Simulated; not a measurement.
# F2GaH4NSi: a spread of methods and bases, part 2 of 2

Gaussian basis; the settings change from run to run.

### 7 rPW86-PBE/aug-cc-pVDZ

This run has atoms shaken by 0.15 Å, finite nuclei, a point charge of 2.00 e beside it.

in.yaml reads:

```yaml
crystal:
  periodic: [false, false, false]
  atoms:
    - {symbol: N, position_ang: [1.165788, 0.288012, -1.279425]}
    - {symbol: Ga, position_ang: [0.451079, -0.183906, -0.329812]}
    - {symbol: F, position_ang: [1.305207, -2.112931, 0.235060]}
    - {symbol: Si, position_ang: [-1.387368, -0.175895, 1.280790]}
    - {symbol: F, position_ang: [-2.097367, 1.209606, 0.775928]}
    - {symbol: H, position_ang: [1.358951, 1.503056, -1.592824]}
    - {symbol: H, position_ang: [2.207642, 0.549659, -1.674290]}
    - {symbol: H, position_ang: [-2.377950, -1.163712, 0.615779]}
    - {symbol: H, position_ang: [-1.497462, -0.013395, 2.385956]}
basis:
  gaussian: {orbitals: aug-cc-pVDZ, nuclear_model: gaussian, point_charges: [{charge: 2.00, position_ang: [4.947, -0.302, -0.283]}]}
hamiltonian: {xc: {name: rPW86-PBE}}
output: {forces: true}
```

On the command line:

```console
dft run in.yaml --threads 4 --pin off --events-out ev --progress --plain --max-ram 10444MiB
```

The program printed, cut to the lines that bear on the results:

```text
Functional definition: rPW86-PBE
  name "rPW86-PBE"
  cite "Murray, Lee & Langreth, J. Chem. Theory Comput. 5, 2754 (2009) doi:10.1021/ct900365q"
  cite "Perdew, Burke & Ernzerhof, Phys. Rev. Lett. 77, 3865 (1996) doi:10.1103/PhysRevLett.77.3865"
  parent pbe
[...]
1627 factors; their error is unknown
[...]
mean field -67275.95552081 eV, -2472.3457641094 hartree, gradient 8.4e-6 eV, S^2 0.000000; 4 other end points of the search recorded, 0 dependent functions left out
[...]
reference -67275.95576802 eV, -2472.3457731941 hartree; 37, 37 occupied and 131, 131 virtual orbitals, 1627 factors
Total energy: -67275.95576802 eV, -2472.3457731941 hartree
Atom 0 at     1.165788     0.288012    -1.279425 Å, force    32.916314    24.829228   -40.468152 eV/Å
Atom 1 at     0.451079    -0.183906    -0.329812 Å, force   -27.068606   -21.159644    39.628349 eV/Å
Atom 2 at     1.305207    -2.112931     0.235060 Å, force    -0.213767     2.187949    -0.677533 eV/Å
Atom 3 at    -1.387368    -0.175895     1.280790 Å, force    -0.722790    -2.883817   -15.314061 eV/Å
Atom 4 at    -2.097367     1.209606     0.775928 Å, force    -0.152529     1.440513    -0.750364 eV/Å
Atom 5 at     1.358951     1.503056    -1.592824 Å, force    -2.084313    -2.977055     0.993435 eV/Å
Atom 6 at     2.207642     0.549659    -1.674290 Å, force    -1.433193    -2.664558     1.182392 eV/Å
Atom 7 at    -2.377950    -1.163712     0.615779 Å, force     0.788971    -0.102652     0.342080 eV/Å
Atom 8 at    -1.497462    -0.013395     2.385956 Å, force    -0.305916     1.488610    15.302915 eV/Å
Dipole moment:    -2.427233     0.775262     0.326288 e Å
```

Run time: 14 s. Hardware: 4 threads of Arm Neoverse V1, shared host; peak memory 0.37 GiB.

Largest force 57.772 eV/Å, dipole 12.34 D.

### 8 wB97M-V/x2c-TZVPPall

This run has charge +1, multiplicity 2, restricted open-shell orbitals.

in.yaml reads:

```yaml
crystal:
  periodic: [false, false, false]
  atoms:
    - {symbol: N, position_ang: [1.489759, 0.659876, -1.328192]}
    - {symbol: Ga, position_ang: [0.622111, -0.451500, -0.205792]}
    - {symbol: F, position_ang: [1.459109, -1.997086, -0.032451]}
    - {symbol: Si, position_ang: [-1.407407, -0.155447, 1.035004]}
    - {symbol: F, position_ang: [-1.994768, 1.309095, 0.726592]}
    - {symbol: H, position_ang: [1.179151, 1.586762, -1.561437]}
    - {symbol: H, position_ang: [2.347908, 0.408566, -1.789602]}
    - {symbol: H, position_ang: [-2.435283, -1.152112, 0.641204]}
    - {symbol: H, position_ang: [-1.171882, -0.254455, 2.497776]}
basis:
  gaussian: {orbitals: x2c-TZVPPall}
total_charge: 1
magnetization: {spin_polarized: false, initial_magnetization: 1}
hamiltonian: {xc: {name: wB97M-V}}
```

The command is unchanged.

The program printed, cut to the lines that bear on the results:

```text
Functional definition: wB97M-V
  name "wB97M-V"
  cite "Mardirossian & Head-Gordon, J. Chem. Phys. 144, 214110 (2016) doi:10.1063/1.4952647"
  cite "Becke, J. Chem. Phys. 107, 8554 (1997) doi:10.1063/1.475007"
  cite "Vydrov & Van Voorhis, J. Chem. Phys. 133, 244103 (2010) doi:10.1063/1.3521275"
  # Of w^i u^j: cxij and so on, Table III.
[...]
  gx(w, u) = 1 - cx + cx01*u + cx10*w
  gss(w, u) = css00 + css04*u^4 + css10*w + css20*w^2 + css43*w^4*u^3
  gos(w, u) = cos00 + cos10*w + (cos20 + cos21*u)*w^2 + (cos60 + cos61*u)*w^6
[...]
      + integral(e_c_pw_mod_opposite_spin*gos(b97_w_opposite, b97_u_opposite)) + vv10(b, c)
1405 factors; their error is unknown
301 factors; integrals over basis functions are off by at most 9.0e-6 eV
[...]
mean field -67774.01086359 eV, -2490.6489603623 hartree, gradient 2.4e-5 eV, S^2 0.750000; 3 other end points of the search recorded, 0 dependent functions left out
reference -67774.01091305 eV, -2490.6489621800 hartree; 37, 36 occupied and 202, 203 virtual orbitals, 1405 factors
Total energy: -67774.01091305 eV, -2490.6489621800 hartree
Relativity: scalar
```

Run time: 68 s. Hardware: 4 threads of Arm Neoverse V1, shared host; peak memory 1.7 GiB.

### 9 LC-wPBE/pcseg-2

Set apart from the defaults: atoms shaken by 0.03 Å, high accuracy.

in.yaml reads:

```yaml
crystal:
  periodic: [false, false, false]
  atoms:
    - {symbol: N, position_ang: [1.490111, 0.670730, -1.324165]}
    - {symbol: Ga, position_ang: [0.612713, -0.425934, -0.268359]}
    - {symbol: F, position_ang: [1.494345, -2.010390, -0.022656]}
    - {symbol: Si, position_ang: [-1.360816, -0.081819, 1.065734]}
    - {symbol: F, position_ang: [-1.966609, 1.294311, 0.773432]}
    - {symbol: H, position_ang: [1.207549, 1.586872, -1.587417]}
    - {symbol: H, position_ang: [2.330055, 0.436479, -1.752575]}
    - {symbol: H, position_ang: [-2.402276, -1.145695, 0.662540]}
    - {symbol: H, position_ang: [-1.146527, -0.278053, 2.517312]}
basis:
  gaussian: {orbitals: pcseg-2}
hamiltonian: {xc: {name: LC-wPBE}}
accuracy: high
```

The command is unchanged.

The program printed, cut to the lines that bear on the results:

```text
Functional definition: LC-wPBE
  name "LC-wPBE"
  cite "Vydrov & Scuseria, J. Chem. Phys. 125, 234109 (2006) doi:10.1063/1.2409292"
  cite "Heyd & Scuseria, J. Chem. Phys. 120, 7274 (2004) doi:10.1063/1.1668634"
  cite "Ernzerhof & Perdew, J. Chem. Phys. 109, 3313 (1998) doi:10.1063/1.476928"
  cite "Perdew, Burke & Ernzerhof, Phys. Rev. Lett. 77, 3865 (1996) doi:10.1103/PhysRevLett.77.3865"
  parent pbe
[...]
3901 factors; integrals over basis functions are off by at most 5.8e-8 eV
783 factors; integrals over basis functions are off by at most 2.3e-9 eV
[...]
mean field -67239.65485113 eV, -2471.0117391039 hartree, gradient 4.4e-8 eV, S^2 0.000000; 0 other end points of the search recorded, 0 dependent functions left out
reference -67239.65485113 eV, -2471.0117391039 hartree; 37, 37 occupied and 186, 186 virtual orbitals, 3901 factors
Total energy: -67239.65485113 eV, -2471.0117391039 hartree
```

Wall time 12 s (4 threads of Arm Neoverse V1, shared host); peak memory 1.4 GiB.

### 10 PBE0-DH/6-31G

This run has a point charge of 1.00 e beside it, high accuracy.

in.yaml reads:

```yaml
crystal:
  periodic: [false, false, false]
  atoms:
    - {symbol: N, position_ang: [1.489759, 0.659876, -1.328192]}
    - {symbol: Ga, position_ang: [0.622111, -0.451500, -0.205792]}
    - {symbol: F, position_ang: [1.459109, -1.997086, -0.032451]}
    - {symbol: Si, position_ang: [-1.407407, -0.155447, 1.035004]}
    - {symbol: F, position_ang: [-1.994768, 1.309095, 0.726592]}
    - {symbol: H, position_ang: [1.179151, 1.586762, -1.561437]}
    - {symbol: H, position_ang: [2.347908, 0.408566, -1.789602]}
    - {symbol: H, position_ang: [-2.435283, -1.152112, 0.641204]}
    - {symbol: H, position_ang: [-1.171882, -0.254455, 2.497776]}
basis:
  gaussian: {orbitals: 6-31G, point_charges: [{charge: 1.00, position_ang: [6.635, -0.175, -0.243]}]}
hamiltonian: {xc: {name: PBE0-DH}}
accuracy: high
output: {forces: true}
```

The command is unchanged.

The program printed, cut to the lines that bear on the results:

```text
Functional definition: PBE0-DH
  name "PBE0-DH"
  cite "Brémond & Adamo, J. Chem. Phys. 135, 024106 (2011) doi:10.1063/1.3604569"
  cite "Perdew, Burke & Ernzerhof, Phys. Rev. Lett. 77, 3865 (1996) doi:10.1103/PhysRevLett.77.3865"
[...]
1669 factors; integrals over basis functions are off by at most 5.2e-9 eV
[...]
mean field -67210.71986837 eV, -2469.9483981003 hartree, gradient 4.7e-8 eV, S^2 0.000000; 0 other end points of the search recorded, 0 dependent functions left out
17 core orbitals not correlated: weight in the atoms' cores, before any rotation towards them, 1.000 or more for the frozen orbitals, at most 0.000 for the correlated occupied ones
reference -67210.71987103 eV, -2469.9483981983 hartree; 20, 20 occupied and 40, 40 virtual orbitals, 1669 factors
second order -20.96748892 eV of doubles, -0.00000000 eV of singles
[...]
Total energy: -67213.34080715 eV, -2470.0447158240 hartree
Atom 0 at     1.489759     0.659876    -1.328192 Å, force     0.264275    -0.148900     0.346120 eV/Å
Atom 1 at     0.622111    -0.451500    -0.205792 Å, force    -0.257848     0.329529    -0.236978 eV/Å
Atom 2 at     1.459109    -1.997086    -0.032451 Å, force     0.352513    -0.126881     0.007819 eV/Å
Atom 3 at    -1.407407    -0.155447     1.035004 Å, force     0.994052    -2.824687     0.611362 eV/Å
Atom 4 at    -1.994768     1.309095     0.726592 Å, force    -1.120313     3.089133    -0.695191 eV/Å
Atom 5 at     1.179151     1.586762    -1.561437 Å, force    -0.132673     0.004773    -0.006887 eV/Å
Atom 6 at     2.347908     0.408566    -1.789602 Å, force    -0.146779    -0.041408    -0.157479 eV/Å
Atom 7 at    -2.435283    -1.152112     0.641204 Å, force    -0.058470    -0.186812    -0.090219 eV/Å
Atom 8 at    -1.171882    -0.254455     2.497776 Å, force     0.124041    -0.049721     0.200454 eV/Å
Dipole moment:    -0.189254     0.218469    -0.052282 e Å
```

Run time: 9.5 s. Hardware: 4 threads of Arm Neoverse V1, shared host; peak memory 0.29 GiB.

Largest force 3.359 eV/Å, dipole 1.41 D.

### 11 All runs side by side

```tsv
level	charge	multiplicity	geometry	functions	energy (eV)	time
wB97M-V/cc-pVTZ-DK	0	1	shaken	223	-67777.531	43 s
B3LYP5/def2-TZVPD	0	1	scaled, point charge	250	-67245.444	4.6 s
B3LYP5/cc-pVTZ-DK	0	1	relaxed	223	-67785.252	3 s
wPBEh/ANO-RCC-VTZP	0	3	relaxed	223	-67771.004	60 s
wB97/ANO-RCC-VTZP	0	1	shaken	223	-67792.747	96 s
rPW86-PBE/aug-cc-pVDZ	0	1	shaken, point charge	168	-67275.956	14 s
wB97M-V/x2c-TZVPPall	1	2	relaxed	239	-67774.011	68 s
LC-wPBE/pcseg-2	0	1	shaken	223	-67239.655	12 s
PBE0-DH/6-31G	0	1	relaxed, point charge	77	-67213.341	9.5 s
```

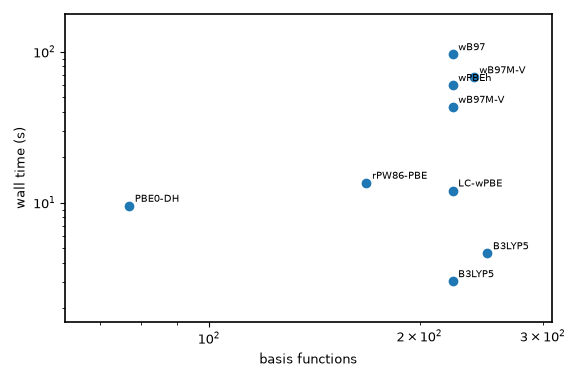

Wall time against the number of basis functions (shared host).

### 12 Results

The summary covers parts 1 to 2.

```
quantity                    value
    runs                        9
quickest   B3LYP5/cc-pVTZ-DK, 3 s
 slowest  wB97/ANO-RCC-VTZP, 96 s
```

In words: The runs differ in state or geometry as well as level, so their energies can't be set against each other. wB97/ANO-RCC-VTZP took 32 times as long as B3LYP5/cc-pVTZ-DK. The jobs differ in tasks and options as well as level.
